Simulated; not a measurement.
Run report: Ta$_{4}$O, single-point calculation

The run: single-point calculation of Ta$_{4}$O (P4/mmm, 5 atoms in the cell). Method and program: DFT PBE, spin-orbit coupling, plane waves, PAW.

The structure derives from a Materials Project entry. It belongs to a series of runs on one base structure; here: spin orbit: on. Figures and captions count atoms from 1; the log counts them from 0 in places.

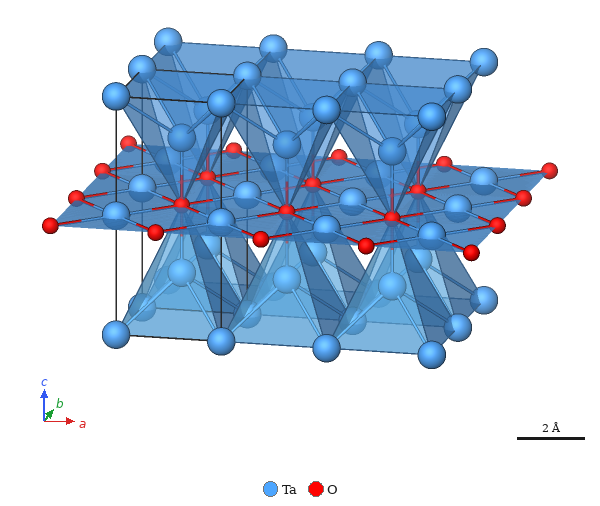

Figure 1. The structure (polyhedral view of the cell of the calculation, repeated 3 × 2 × 1, seen slightly off an axis; polyhedra are completed across the faces of the cell).

**Input**
```yaml
crystal:
  lattice:
    - [3.257497, 0.0, 0.0]
    - [0.0, 3.257497, 0.0]
    - [0.0, 0.0, 7.409341]
  atoms:
    - { symbol: Ta, position: [0.0, 0.0, 0.5] }
    - { symbol: Ta, position: [0.5, 0.5, 0.783158] }
    - { symbol: Ta, position: [0.5, 0.5, 0.216842] }
    - { symbol: Ta, position: [0.0, 0.0, 0.0] }
    - { symbol: O, position: [0.5, 0.5, 0.5] }
basis:
  ecutwfc: 420
kpoints:
  mp_grid: { grid: [12, 12, 6] }
hamiltonian:
  xc: pbe
scf:
  occupations: { method: gaussian, width: 0.1 }
output:
  forces: true
  stress: true
  eigenvalues: true
  populations: true
  write_density: true
  write_potential: true
  elf: true
  volumetric_format: npy
magnetization:
  noncollinear: true
  spin_orbit: true
```

Hardware: 1 thread of Arm Neoverse V2, 24 GiB of memory available, shared host.

Command:
```bash
dft run input.yaml --threads 1 --pin off --max-ram 2560MiB --backend cpu --events-out ev --progress --plain --runs-dir out
```

**Output**
```
Engine: dft, aarch64-unknown-linux-gnu
Pseudopotentials: kind: paw_fr
Pseudopotential: Ta, paw_fr, valence charge 13, recommended cutoff 420 eV (normal), Ta.paw#standard-fr
Pseudopotential: O, paw_fr, valence charge 6, recommended cutoff 420 eV (normal), O.paw#standard-fr
Functional definition: PBE
  parameter kappa = 0.804
  parameter beta = 0.06672455060314922
  exchange = pbe_x(kappa = kappa, mu = beta*pi^2/3)
  correlation = pbe_c(beta = beta)
non-collinear run that drives no moment, with spin-orbit: no starting moment large enough to seed its density (crystal.atoms[].spin), no starting occupations that ask for one, no magnetisation constraint and no magnetic field, so the semilocal B_xc is pinned to zero
Crystal: 5 atoms, lattice volume = 78.623 Å³
Basis set: ecut = 420 eV, 1569 PW (Γ), exchange–correlation on 48×48×100 points (8 copies of the dense FFT grid, shifted against one another)
Bands: 70, of which v1, the nominal top of the filled ones, is band 58 counted from 1 (57 counted from 0)
Symmetry: 16 space group operations + 16 with time reversal
Magnetic group: BNS 123.340 (UNI 1000), of the structure as read, at distance tolerance 4.3e-5 Å
k-points: 112 of 864
Projection manifold: j_resolved (fully-relativistic pseudo-atomic orbitals)
Non-local potential: Ta, projectors of the file, l = 0: 3, l = 1: 4, l = 2: 4, l = 3: 2
Non-local potential: O, projectors of the file, l = 0: 2, l = 1: 4, l = 2: 2
PAW form: soft (Blöchl's): semilocal exchange-correlation on the pseudo side does not see the compensation charge
PAW one-centre angular grid: Ta, 590 points (default); XC on 64 Gauss nodes
PAW one-centre angular grid: O, 110 points (default); XC on 64 Gauss nodes
Initial density: superposition of atomic densities (chi_scale 0.1, normalization cell, long waves 24 % of neutral atoms (reshape's long-wave potential 1.24 eV rms, cloud 2.36 Å wide))
Initial wavefunctions: pseudopotential atomic-orbital guess
Functional: x = pbe(κ = 0.804, μ = 0.2195149727645171), c = pbe(β = 0.06672455060314922)
SCF iter   1: F=—  HF=-40410.609221 eV  |F-HF|=—  |Δ(HF+E_count)|=         —  Δρ=2.37e-1  dr2=2.34e2  dr2_m=0.00e0 (ungated)  ethr=3.10e-3  |M|=0.00e0 ∫|m|=0.00e0 μB  |m|>n=0.0e0 m-floor=0.0e0 τ_xc=0.0e0  β_m=0.30  ⟨swp⟩=5.9  Hψ=18816  notcnv=0
preconditioner: auto → Kerker (q_TF=auto, 2.593 Å⁻¹)  [metal: Δε(μ)=0.030 eV  Ē_g=6.133 eV  σ=0.100 eV  W_gap=0.16  n_scr=26 (ndim 8)  ℏωp=21.4 eV  f_vac=0.000  D(μ)=2.24/eV (n_scr^D=16)]
spin=Noncollinear: Kerker preconditioning applied to the charge; magnetization (m_x, m_y, m_z) channels mix plain (no charge-response kernel on spin).
SCF iter   2: F=—  HF=-40397.046605 eV  |F-HF|=—  |Δ(HF+E_count)|=    1.36e1  Δρ=1.01e-1  dr2=8.78e1  dr2_m=0.00e0 (ungated)  ethr=3.10e-3  |M|=0.00e0 ∫|m|=0.00e0 μB  |m|>n=0.0e0 m-floor=0.0e0 τ_xc=0.0e0  β_m=0.41  ⟨swp⟩=4.0  Hψ=8304  notcnv=0  defer=586
SCF iter   3: F=—  HF=-40389.543378 eV  |F-HF|=—  |Δ(HF+E_count)|=    7.50e0  Δρ=5.22e-2  dr2=1.87e1  dr2_m=0.00e0 (ungated)  ethr=3.10e-3  |M|=0.00e0 ∫|m|=0.00e0 μB  |m|>n=0.0e0 m-floor=0.0e0 τ_xc=0.0e0  β_m=0.44  ⟨swp⟩=5.4  Hψ=8847  notcnv=0  defer=644
SCF iter   4: F=—  HF=-40387.637471 eV  |F-HF|=—  |Δ(HF+E_count)|=    1.91e0  Δρ=3.98e-2  dr2=1.89e0  dr2_m=0.00e0 (ungated)  ethr=3.10e-3  |M|=0.00e0 ∫|m|=0.00e0 μB  |m|>n=0.0e0 m-floor=0.0e0 τ_xc=0.0e0  β_m=0.72  ⟨swp⟩=6.2  Hψ=8451  notcnv=0  defer=570
SCF iter   5: F=—  HF=-40387.924578 eV  |F-HF|=—  |Δ(HF+E_count)|=   2.87e-1  Δρ=4.21e-2  dr2=8.20e0  dr2_m=0.00e0 (ungated)  ethr=3.10e-3  |M|=0.00e0 ∫|m|=0.00e0 μB  |m|>n=0.0e0 m-floor=0.0e0 τ_xc=0.0e0  β_m=0.57  ⟨swp⟩=5.1  Hψ=9065  notcnv=0  defer=612  recentre
SCF iter   6: F=—  HF=-40387.123802 eV  |F-HF|=—  |Δ(HF+E_count)|=   8.01e-1  Δρ=1.05e-2  dr2=4.74e-1  dr2_m=0.00e0 (ungated)  ethr=3.10e-3  |M|=0.00e0 ∫|m|=0.00e0 μB  |m|>n=0.0e0 m-floor=0.0e0 τ_xc=0.0e0  β_m=0.79  ⟨swp⟩=5.2  Hψ=6804  notcnv=0  defer=578
SCF iter   7: F=—  HF=-40387.087873 eV  |F-HF|=—  |Δ(HF+E_count)|=   3.59e-2  Δρ=3.68e-3  dr2=3.09e-2  dr2_m=0.00e0 (ungated)  ethr=8.18e-4  |M|=0.00e0 ∫|m|=0.00e0 μB  |m|>n=0.0e0 m-floor=0.0e0 τ_xc=0.0e0  β_m=0.80  ⟨swp⟩=4.6  Hψ=5937  notcnv=0  defer=542
SCF iter   8: F=—  HF=-40387.085745 eV  |F-HF|=—  |Δ(HF+E_count)|=   2.13e-3  Δρ=1.73e-3  dr2=7.78e-3  dr2_m=0.00e0 (ungated)  ethr=5.34e-5  |M|=0.00e0 ∫|m|=0.00e0 μB  |m|>n=0.0e0 m-floor=0.0e0 τ_xc=0.0e0  β_m=0.90  ⟨swp⟩=1.7  Hψ=4291  notcnv=0  defer=530
SCF iter   9: F=—  HF=-40387.084914 eV  |F-HF|=—  |Δ(HF+E_count)|=   8.32e-4  Δρ=3.06e-4  dr2=2.05e-4  dr2_m=0.00e0 (ungated)  ethr=1.34e-5  |M|=0.00e0 ∫|m|=0.00e0 μB  |m|>n=0.0e0 m-floor=0.0e0 τ_xc=0.0e0  β_m=0.92  ⟨swp⟩=2.0  Hψ=4182  notcnv=0  defer=530
SCF iter  10: F=—  HF=-40387.084901 eV  |F-HF|=—  |Δ(HF+E_count)|=   1.27e-5  Δρ=5.60e-5  dr2=3.11e-6  dr2_m=0.00e0 (ungated)  ethr=3.53e-7  |M|=0.00e0 ∫|m|=0.00e0 μB  |m|>n=0.0e0 m-floor=0.0e0 τ_xc=0.0e0  β_m=0.91  ⟨swp⟩=2.2  Hψ=4923  notcnv=0  defer=530
SCF iter  11: F=—  HF=-40387.084901 eV  |F-HF|=—  |Δ(HF+E_count)|=   4.87e-7  Δρ=1.47e-5  dr2=4.87e-7  dr2_m=0.00e0 (ungated)  ethr=5.36e-9  |M|=0.00e0 ∫|m|=0.00e0 μB  |m|>n=0.0e0 m-floor=0.0e0 τ_xc=0.0e0  β_m=0.88  ⟨swp⟩=2.2  Hψ=5267  notcnv=0  defer=528
SCF iter  12: F=-40387.084901 eV  HF=-40387.084901 eV  |F-HF|=1.88e-9  |Δ(HF+E_count)|=   5.29e-8  Δρ=1.76e-6  dr2=3.02e-9  dr2_m=0.00e0 (ungated)  ethr=1.72e-10  |M|=0.00e0 ∫|m|=0.00e0 μB  |m|>n=0.0e0 m-floor=0.0e0 τ_xc=0.0e0  ⟨swp⟩=22.2  Hψ=33624  notcnv=0
SCF 1 converged in 12 iterations: F = -40387.084901 eV  dr2 = 3.02e-9
  greatest PAW one-centre occupation: 1.000 electrons in one spin orbital (limit 2), on the Ta atom at site 3 (counted from 0), in its partial waves of l = 0
```

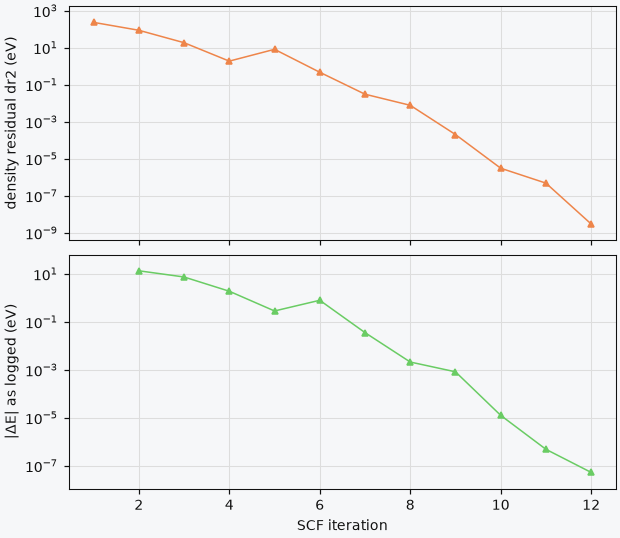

Figure 2. Convergence of the self-consistent field: density residual dr2 and size of the energy change against the SCF iteration. The residual comes down, with one marked jump up, by a factor of about 4, at step 5.

```
SCF converged after 12 iterations
Magnetization: |M| = 0.0000 μB,  M = (+0.0000, +0.0000, +0.0000) μB
Absolute magnetization: 0.0000 μB (∫|m|)
  site 0: m = (+0.0000, +0.0000, +0.0000) μB, |m| = 0.0000 μB  (R = 0.95 Å)
  site 1: m = (+0.0000, +0.0000, +0.0000) μB, |m| = 0.0000 μB  (R = 0.87 Å)
  site 2: m = (+0.0000, +0.0000, +0.0000) μB, |m| = 0.0000 μB  (R = 0.87 Å)
  site 3: m = (+0.0000, +0.0000, +0.0000) μB, |m| = 0.0000 μB  (R = 1.16 Å)
  site 4: m = (+0.0000, +0.0000, +0.0000) μB, |m| = 0.0000 μB  (R = 0.87 Å)
Free energy (F): -40387.084901 eV
Harris-Foulkes:  -40387.084901 eV  (|F-HF|=1.88e-9)
Internal energy: -40387.075062 eV  (E = F + TS)
E sigma→0 (E₀):  -40387.079981 eV
Entropy (-TS):   -0.009838 eV (-1.968 meV/atom)
Fermi energy:    18.741413 eV
--- Per-component energies (eV) ---
  E_band       = -424.847266
  E_kinetic    = 1639.540848
  E_local      = -2521.313570  (includes V_loc(G=0)·N_el)
  E_nonlocal   = 93.332929
  E_hartree    = 879.521141
  E_xc         = -946.009850
  E_vxc        = -909.181362  (∫ρ·V_xc dr)
  E_paw        = -33822.617511  (= ΣΔE_a)
  E_vpaw       = -486.271383  (= ΣTr[D̂ρ^β])
  E_aug_tail   = 0.003100  (compensation charges beyond the density's cutoff)
  E_ewald      = -5709.532150
  E_smearing   = -0.009838  (= −TS)
  E_closure    = -0.000000  (closes the sum)
  Σ components = -40387.084901   (vs F -40387.084901, Δ=0.00e0)
--- Forces (eV/Å), atoms counted from 1 ---
  atom   1  Ta    -0.00000000     0.00000000     0.00000000
  atom   2  Ta     0.00000000     0.00000000    -0.09480781
  atom   3  Ta     0.00000000     0.00000000     0.09480781
  atom   4  Ta    -0.00000000    -0.00000000     0.00000000
  atom   5  O      0.00000000     0.00000000     0.00000000
  max |Σ_I F_I| component: 4.73e-29 eV/Å
--- Stress (GPa, compression-positive) ---
       -0.681419       0.000000       0.000000
        0.000000      -0.681419       0.000000
        0.000000       0.000000      -1.309685
  P = ⅓ Tr σ = -0.8908 GPa (-8.908 kbar)
--- Band table (eV; the first three rows and the last of 112) ---
  k-point 0: bands = ["-50.0077", "-50.0077", "-48.8388", "-48.8388", "-48.8239", "-48.8239", "-48.0480", "-48.0480", "-22.8907", "-22.8907", "-21.7737", "-21.7737", "-21.7506", "-21.7506", "-20.9242", "-20.9242", "-14.2912", "-14.2912", "-14.0753", "-14.0753", "-13.2873", "-13.2873", "-13.2341", "-13.2341", "-13.0728", "-13.0728", "-12.8948", "-12.8948", "-12.2169", "-12.2169", "-12.0042", "-12.0042", "-3.3985", "-3.3985", "10.4811", "10.4811", "11.3704", "11.3704", "11.7495", "11.7495", "11.9356", "11.9356", "14.4213", "14.4213", "14.5536", "14.5536", "14.6155", "14.6155", "16.1699", "16.1699", "17.2206", "17.2206", "18.1650", "18.1650", "18.4205", "18.4205", "18.5647", "18.5647", "19.3441", "19.3441", "19.5279", "19.5279", "19.9521", "19.9521", "20.2070", "20.2070", "20.2202", "20.2202", "20.5085", "20.5085"]
  k-point 1: bands = ["-50.0077", "-50.0077", "-48.8389", "-48.8389", "-48.8238", "-48.8238", "-48.0480", "-48.0480", "-22.8907", "-22.8907", "-21.7772", "-21.7772", "-21.7469", "-21.7469", "-20.9244", "-20.9244", "-14.2911", "-14.2911", "-14.0761", "-14.0761", "-13.3063", "-13.3063", "-13.2097", "-13.2097", "-13.0758", "-13.0758", "-12.8916", "-12.8916", "-12.2226", "-12.2226", "-12.0045", "-12.0045", "-3.3936", "-3.3936", "10.2928", "10.2928", "11.6208", "11.6208", "11.7571", "11.7571", "11.9365", "11.9365", "14.0585", "14.0585", "14.6131", "14.6131", "14.8728", "14.8728", "15.9110", "15.9110", "17.5048", "17.5048", "18.1441", "18.1441", "18.4182", "18.4182", "18.6848", "18.6848", "19.3787", "19.3787", "19.4434", "19.4434", "19.8084", "19.8084", "20.2184", "20.2184", "20.3687", "20.3687", "20.5469", "20.5469"]
  k-point 2: bands = ["-50.0077", "-50.0077", "-48.8391", "-48.8391", "-48.8236", "-48.8236", "-48.0480", "-48.0480", "-22.8907", "-22.8907", "-21.7822", "-21.7822", "-21.7414", "-21.7414", "-20.9248", "-20.9248", "-14.2907", "-14.2907", "-14.0776", "-14.0776", "-13.3279", "-13.3279", "-13.1773", "-13.1773", "-13.0815", "-13.0815", "-12.8856", "-12.8856", "-12.2341", "-12.2341", "-12.0051", "-12.0051", "-3.3840", "-3.3840", "10.0359", "10.0359", "11.7438", "11.7438", "11.9381", "11.9381", "12.1247", "12.1247", "13.4943", "13.4943", "14.7878", "14.7878", "15.1576", "15.1576", "15.4835", "15.4835", "17.9366", "17.9366", "18.1015", "18.1015", "18.4375", "18.4375", "18.8737", "18.8737", "19.3288", "19.3288", "19.4572", "19.4572", "19.6585", "19.6585", "20.1134", "20.1134", "20.5346", "20.5346", "20.8684", "20.8684"]
  k-point 111: bands = ["-49.9873", "-49.9873", "-48.8109", "-48.8109", "-48.8054", "-48.8054", "-48.0391", "-48.0391", "-22.9654", "-22.9654", "-21.8145", "-21.8145", "-21.8049", "-21.8049", "-21.0694", "-21.0694", "-14.5742", "-14.5742", "-14.0852", "-14.0852", "-13.3516", "-13.3516", "-13.2874", "-13.2874", "-13.2614", "-13.2614", "-13.1473", "-13.1473", "-12.3303", "-12.3303", "-12.3176", "-12.3176", "-3.1568", "-3.1568", "10.6580", "10.6580", "10.7192", "10.7192", "11.0720", "11.0720", "15.0770", "15.0770", "15.4042", "15.4042", "15.5161", "15.5161", "15.5822", "15.5822", "15.9866", "15.9866", "17.0072", "17.0072", "17.1730", "17.1730", "18.6614", "18.6614", "18.8135", "18.8135", "20.3841", "20.3841", "20.4526", "20.4526", "20.8427", "20.8427", "21.7155", "21.7155", "22.0554", "22.0554", "23.1520", "23.1520"]
--- Löwdin populations: 5 sites ---
  site symbol       q [e]
     0     Ta     12.5596
     1     Ta     12.7329
     2     Ta     12.7329
     3     Ta     12.9820
     4      O      6.5596
  spilling = 0.007465 (of n_electrons = 58.000000)
```

**File populations.tsv**
```
# site	symbol	l	j	q
# orbitals = lowdin
# n_electrons = 58.000000
# spilling = 0.007465
0	Ta	0_5S	0.5	1.965921
0	Ta	0_6S	0.5	0.638055
0	Ta	1_5P	0.5	1.995522
0	Ta	1_5P	1.5	3.989088
0	Ta	2_5D	1.5	1.772761
0	Ta	2_5D	2.5	2.198236
1	Ta	0_5S	0.5	1.954070
1	Ta	0_6S	0.5	0.817741
1	Ta	1_5P	0.5	1.995306
1	Ta	1_5P	1.5	3.987517
1	Ta	2_5D	1.5	1.718617
1	Ta	2_5D	2.5	2.259681
2	Ta	0_5S	0.5	1.954070
2	Ta	0_6S	0.5	0.817741
2	Ta	1_5P	0.5	1.995306
2	Ta	1_5P	1.5	3.987517
2	Ta	2_5D	1.5	1.718617
2	Ta	2_5D	2.5	2.259681
3	Ta	0_5S	0.5	1.944256
3	Ta	0_6S	0.5	0.852615
3	Ta	1_5P	0.5	1.992670
3	Ta	1_5P	1.5	3.978896
3	Ta	2_5D	1.5	1.815849
3	Ta	2_5D	2.5	2.397692
4	O	0_2S	0.5	1.689715
4	O	1_2P	0.5	1.632189
4	O	1_2P	1.5	3.237710
```

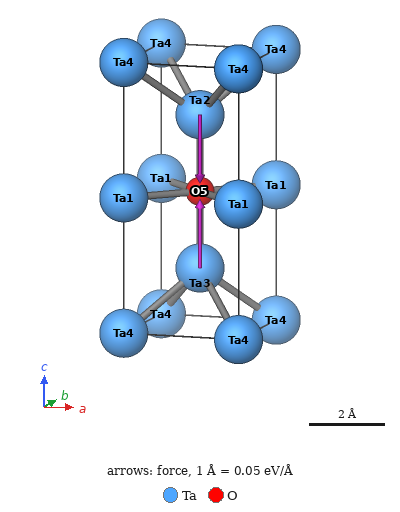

Figure 3. Forces on the atoms as pink arrows (ball-and-stick view of the cell of the calculation, seen slightly off an axis; atoms are numbered from 1 in the order of the input). The largest act on Ta2, Ta3 (0.09 eV/Å). The geometry is not a stationary point of this energy.

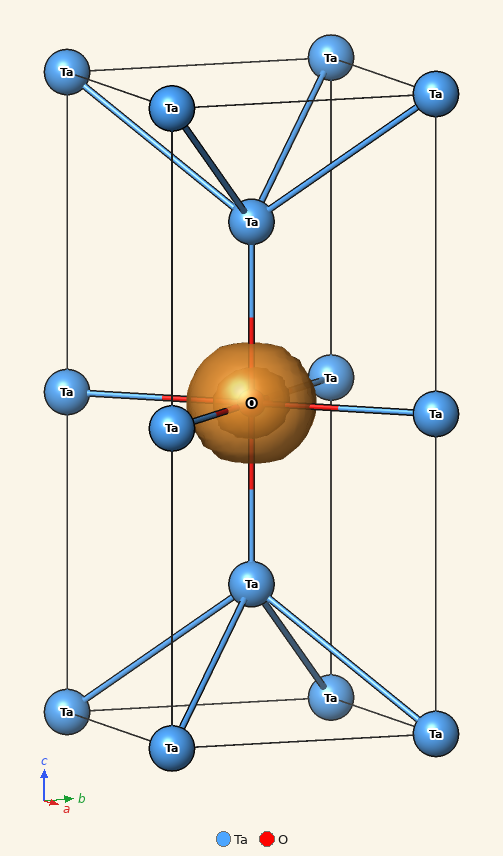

Figure 4. Isosurface of the ELF at 0.75 (orange), seen slightly off an axis. Only the valence region is drawn (cores and ρ < 0.01 e/Å³ removed). Sticks mark near contacts. The outline is the cell set on symmetry axes. Profiles from the grid: Ta–O (2.10 Å): the ELF peaks at about 0.85 in the valence shell of O, 0.6 Å from its nucleus, and drops to about 0.10 between the two atoms (no shared pair; the contact is polar). Ta–Ta (2.81 Å): the ELF is about 0.35 at the midpoint; no shared electron pair. Core electrons are frozen (PAW), so the fields are smoothed inside the atomic spheres.

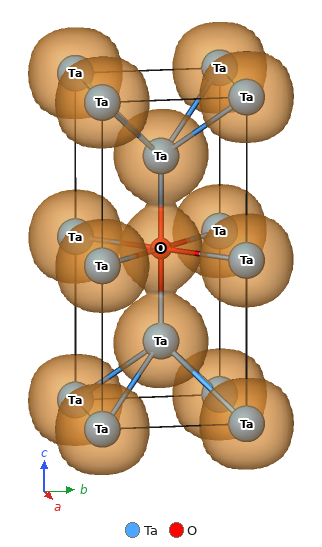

Figure 5. Isosurface of the valence pseudo-density at 0.5 e/Å³ (orange), seen slightly off an axis. Sticks mark near contacts. The outline is the cell set on symmetry axes. At this value the density breaks into separate islands; it holds about 75 % of the electrons treated as valence (semicore included). It is pinched off along the Ta–Ta (2.81 Å) and Ta–O (2.30 Å) contacts. On the grid the lowest density along these lines, outside the cores, is 0.61 e/Å³ (Ta–O, 2.10 Å), 0.34 e/Å³ (Ta–Ta, 2.81 Å) and 0.35 e/Å³ (Ta–O, 2.30 Å).

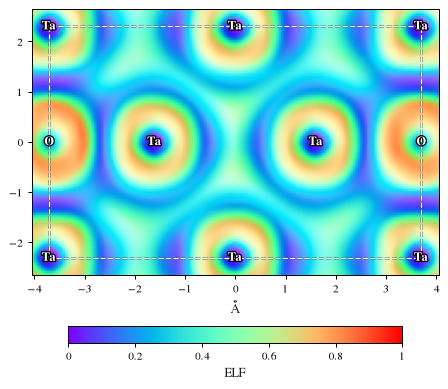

Figure 6. ELF on the (110) plane of the conventional cell. Atoms in the plane: Ta and O. Ta–O (2.10 Å): the ELF peaks at about 0.85 in the valence shell of O, 0.6 Å from its nucleus, and drops to about 0.10 between the two atoms (a polar contact without a shared pair, in a metal). Ta–Ta (2.81 Å): the ELF is about 0.35 at the midpoint (no localised pair between them). Ta–O (2.30 Å): the ELF is about 0.05 at the midpoint; a polar contact without a shared pair, in a metal. The ELF has a maximum of about 0.55 in the space between the atoms. The strong features right at Ta lie inside the PAW spheres (semicore, d or f shells) and say nothing about bonding.

**Results in brief**

| quantity | value |
| --- | --- |
| outcome | converged |
| space group (tolerance 0.01 Å) | P4/mmm (123) |
| electrons treated | 58 |
| free energy | −40387.0849 eV |
| Fermi energy | 18.741 eV |
| gap on the k-point mesh | none (metallic) |
| net moment of the cell | 0.00 μB |
| integrated absolute moment | 0.00 μB |
| pressure | −0.89 GPa |
| largest force (length of the vector) | 0.095 eV/Å |
| wall time | 3.2 min |
| peak memory | 1 GiB |
